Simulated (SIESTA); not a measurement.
System: HfO₂, space group Fm-3m (No. 225).

The given structure:
```xyz
3
Lattice="0.0000 2.5297 2.5297 2.5297 0.0000 2.5297 2.5297 2.5297 0.0000" Properties=species:S:1:pos:R:3 pbc="T T T"
Hf    0.0000    0.0000    0.0000
O     3.7946    3.7946    3.7946
O     1.2649    1.2649    1.2649
```

Method: DFT in numerical atomic orbitals with pseudopotentials, no spin polarisation; elastic constants in Voigt order on the axes of the given cell (SIESTA 5.4.2). Level: PBEsol.

```
         setting                                                                     value
          k mesh                                                                     7×7×7
     occupations                                                               Fermi–Dirac
  smearing width                                                                   0.05 eV
      potentials  PseudoDojo 0.4 standard, converted to PSML, two zetas on semicore shells
program settings                                             basis DZP, mesh cutoff 800 Ry
```

Predict the Young's modulus as a surface whose radius and colour give its value in each direction.

Over all directions E runs from 173 to 529 GPa, a ratio of 3.1, a strong anisotropy. E is 529 GPa along x, y and z alike, and 173 GPa along the body diagonal x + y + z. The Hill averages are K = 252 GPa and G = 109 GPa; K/G = 2.32.

Stiffness matrix C (GPa), Voigt order:
```csv
,xx,yy,zz,yz,xz,xy
xx,558.8,98.6,98.6,0.0,0.0,0.0
yy,98.6,558.8,98.6,0.0,0.0,0.0
zz,98.6,98.6,558.8,0.0,0.0,0.0
yz,0.0,0.0,0.0,62.4,0.0,0.0
xz,0.0,0.0,0.0,0.0,62.4,0.0
xy,0.0,0.0,0.0,0.0,0.0,62.4
```

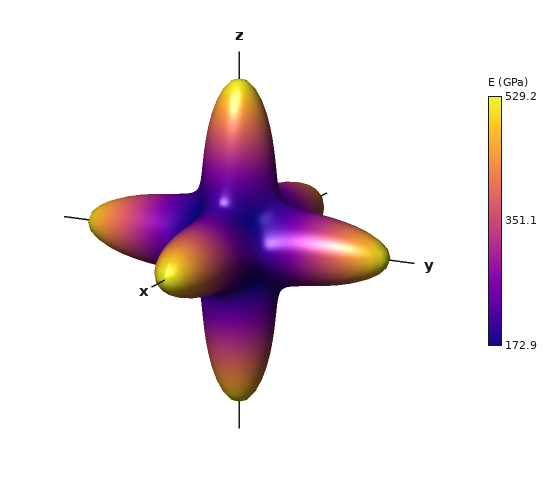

Note: mulliken charges of long orbitals; short basis over semicore shells.

The PBEsol elastic-constant run behind this (3 atoms in its input) needed 13 min of wall time on one thread of AMD EPYC 9R45 (Zen 5). The host was shared with other jobs, which can slow a run.
